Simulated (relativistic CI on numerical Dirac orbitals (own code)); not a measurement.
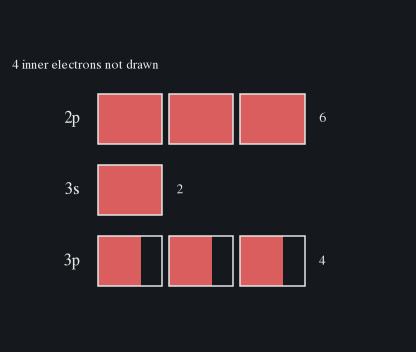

*The outer shells of the leading configuration of the lowest level: a box for each of the 2l + 1 orbitals, shaded by the share of the shell that is filled, with the electron count at the right.*

# Relativistic CI calculation for Ca⁴⁺

Ca⁴⁺. Computed at this level: Dirac-Coulomb-Breit CI, KLI orbitals optimised for each configuration, model QED (radiative potential, 1s self-energy scaled to tabulated hydrogen-like ionisation energies), valence Slater integrals scaled by 0.75, P86 correlation energy added to each configuration (relativistic CI on numerical Dirac orbitals, in-house).

Input file:
```
atom Ca  Z=20  charge=4  electrons=16
nucleus A=40  rms_radius_fm=3.4776
hamiltonian dirac-coulomb  breit=on  qed=on  c_scale=1
orbitals kli  potential=per-configuration
slater_scale 0.75
correlation p86
mixing on
configurations
  [Ne] 3s2 3p4
  [Ne] 3s 3p5
  [Ne] 3s2 3p3 3d
  [Ne] 3p6
  [Ne] 3s 3p4 3d
  [Ne] 3s2 3p3 4s
  [Ne] 3s2 3p3 4p
  [Ne] 3s2 3p3 4d
  [Ne] 3p5 3d
  [Ne] 3s 3p3 3d2
  [Ne] 3s2 3p3 4f
  [Ne] 3s2 3p3 5s
  [Ne] 3s2 3p3 5p
  [Ne] 3s 3p4 4s
  [Ne] 3s2 3p2 3d2
  [Ne] 3s2 3p 3d3
  [Ne] 3s 3p2 3d3
  [Ne] 3s2 3p 3d2 4s
  [Ne] 3s2 3p 3d2 4p
  [Ne] 3s2 3p 3d2 4d
end
```

Hardware: 1 thread of Intel Xeon @ 2.50GHz (Skylake/Cascade Lake), 64 GiB of memory available, shared host.

Launched within a batch (the task file carries these settings):
```bash
python <driver script> task.json out
```

The program writes its results to a structured record and prints no log; tables and figures of this report are taken from that record.

The lowest 30 levels:

```tsv
Configuration	Level	E (cm⁻¹)	LS purity (%)	Landé g	Lifetime (s; – stable or not computed)
3s² 3p⁴	³P₂	0	97	1.496	–
3s² 3p⁴	³P₁	2,415	97	1.501	3.2×10⁰
3s² 3p⁴	³P₀	3,228	97	–	3.5×10¹
3s² 3p⁴	¹D₂	16,490	96	1.004	4.9×10⁻¹
3s² 3p⁴	¹S₀	36,570	95	–	4.7×10⁻²
3s 3p⁵	³P°₂	165,000	80	1.501	7.8×10⁻¹⁰
3s 3p⁵	³P°₁	167,100	80	1.500	7.7×10⁻¹⁰
3s 3p⁵	³P°₀	168,300	80	–	7.6×10⁻¹⁰
3s 3p⁵	¹P°₁	204,400	57	1.000	2.8×10⁻¹⁰
3s² 3p³ 3d	⁵D°₀	217,900	98	–	9.6×10⁻⁸
3s² 3p³ 3d	⁵D°₁	218,000	98	1.500	1.1×10⁻⁷
3s² 3p³ 3d	⁵D°₂	218,000	98	1.500	1.6×10⁻⁷
3s² 3p³ 3d	⁵D°₃	218,000	98	1.500	3.5×10⁻⁷
3s² 3p³ 3d	⁵D°₄	218,100	98	1.500	–
3s² 3p³ 3d	³D°₂	232,000	95	1.156	6.5×10⁻⁸
3s² 3p³ 3d	³D°₃	232,100	96	1.330	2.6×10⁻⁷
3s² 3p³ 3d	³D°₁	232,400	98	0.500	5.5×10⁻⁸
3s² 3p³ 3d	³F°₂	237,100	95	0.678	5.5×10⁻⁷
3s² 3p³ 3d	¹S°₀	237,600	97	–	1.1×10⁻⁷
3s² 3p³ 3d	³F°₃	237,800	96	1.086	2.1×10⁻⁷
3s² 3p³ 3d	³F°₄	238,700	97	1.249	1.9×10⁻¹
3s² 3p³ 3d	³G°₃	249,700	97	0.754	1.1×10⁻⁷
3s² 3p³ 3d	³G°₄	249,800	97	1.053	3.2×10⁰
3s² 3p³ 3d	³G°₅	250,000	98	1.200	5.7×10⁰
3s² 3p³ 3d	¹G°₄	254,700	96	1.006	1.2×10⁰
3s² 3p³ 3d	¹D°₂	256,800	96	1.000	1.9×10⁻⁹
3s² 3p³ 3d	³F°₄	264,800	94	1.243	2.1×10⁻²
3s² 3p³ 3d	³F°₃	265,200	96	1.083	5.3×10⁻⁸
3s² 3p³ 3d	³F°₂	265,600	94	0.681	6.8×10⁻⁸
3s² 3p³ 3d	³P°₀	265,600	96	–	2.7×10⁻⁹
```

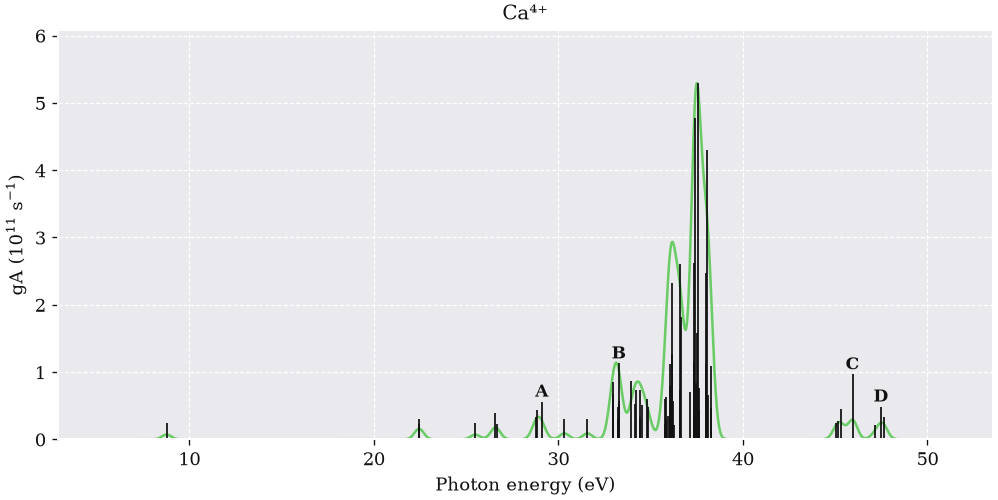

*The stronger electric dipole lines (weighted rates gA) for Ca⁴⁺. The envelope is a Gaussian of full width 0.6 eV, scaled to the tallest stick.*

A: 3s 3p⁴ 3d ¹F₃ → 3s² 3p³ 3d ¹G°₄, 29.09 eV, gA = 5.6×10¹⁰ s⁻¹; B: 3s² 3p² 3d² ⁵F₅ → 3s² 3p³ 3d ⁵D°₄, 33.26 eV, gA = 1.1×10¹¹ s⁻¹; C: 3s² 3p³ 4s ¹D°₂ → 3s² 3p⁴ ¹D₂, 45.94 eV, gA = 9.7×10¹⁰ s⁻¹; D: 3s² 3p³ 4s ³D°₃ → 3s² 3p⁴ ³P₂, 47.48 eV, gA = 4.9×10¹⁰ s⁻¹. The strongest lettered line, B, lies in the extreme ultraviolet region.

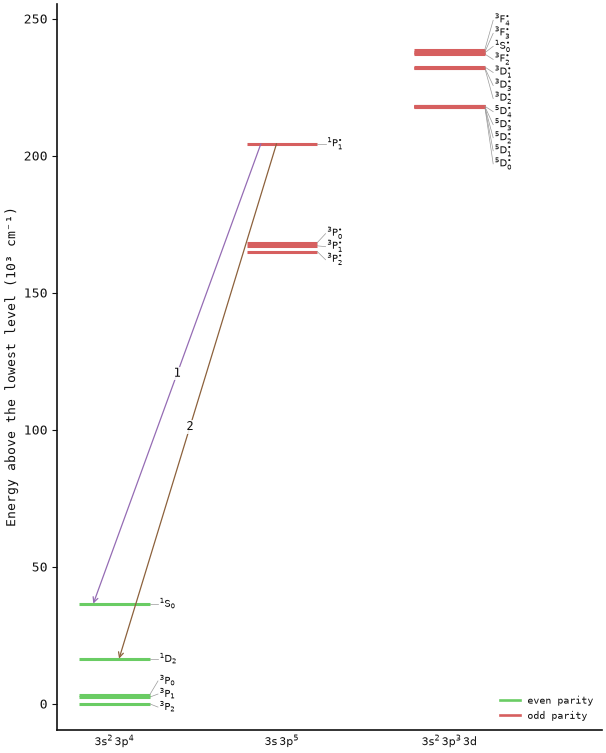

*Levels of Ca⁴⁺ with 2 numbered transitions. Rates are at computed energies, in the length gauge.*

| No. | Upper | Lower | Type | λ (vacuum) | A (s⁻¹) |
| --- | --- | --- | --- | --- | --- |
| 1 | 3s 3p⁵ ¹P°₁ | 3s² 3p⁴ ¹S₀ | E1 | 59.59 nm | 1.1×10⁸ |
| 2 | 3s 3p⁵ ¹P°₁ | 3s² 3p⁴ ¹D₂ | E1 | 53.22 nm | 3.4×10⁹ |

Line 2 has the largest rate; it falls in the extreme ultraviolet region.

Results in brief:

- outcome: converged
- lowest level: 3s² 3p⁴ ³P₂
- first excited level: 3s² 3p⁴ ³P₁, 2,415 cm⁻¹
- ionisation energy: 84.734 eV
- levels computed: 2043
- SCF iterations: 172
- wall time: 2.4 s

Remarks:

To bear in mind: configurations can be misplaced by up to about 7 % of their energy; only a limited list of configurations is included, so lower levels can be missing; only lines among the lowest 200 of 2043 levels are drawn, so those from 3s² 3p² 3d² are incomplete.
